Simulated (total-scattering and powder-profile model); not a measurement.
# Peak widths in the powder pattern of CdPS₃: size and strain

CdPS₃ in the trigonal space group R3̄; a = 6.253 Å and c = 20.201 Å (computed by DFT). The lines were simulated for Cu Kα₁ radiation with everything equal but the crystallites: large ones, ones of 12 nm and 5 nm, and ones with a microstrain of 0.1 %. The left panel shows the shape that the simulation gives one line, without its neighbours; the right one shows the widths of all lines.

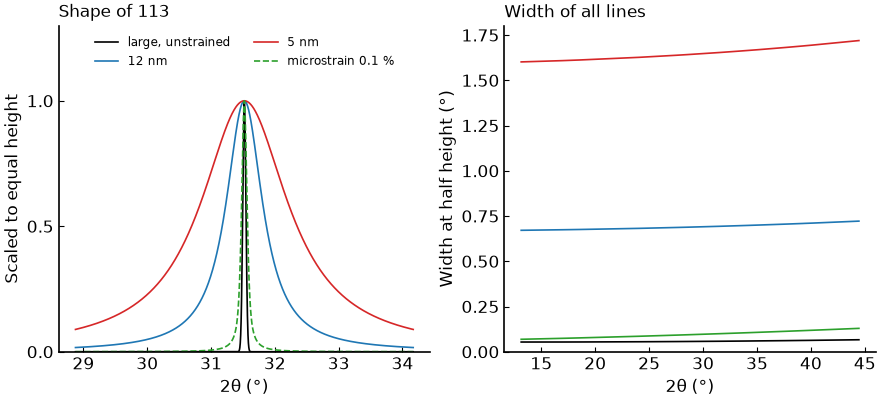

(113) at 31.5° is 0.058° wide for large, unstrained crystallites, which is the instrument's share, and 1.654° for crystallites of 5 nm. Scherrer's formula D = 0.9λ/(β cos θ), with the difference of 1.596° as β, gives 5.2 nm, close to the 5 nm put in. Microstrain, a spread of the lattice constants, broadens lines by 4ε tan θ and so acts most at high angles (0.069° to 0.129° wide over this range at 0.1 %), while the size broadens them by 1/cos θ, nearly evenly at low angles. That difference tells the two apart. The run says nothing on whether this crystal structure is the stable one.
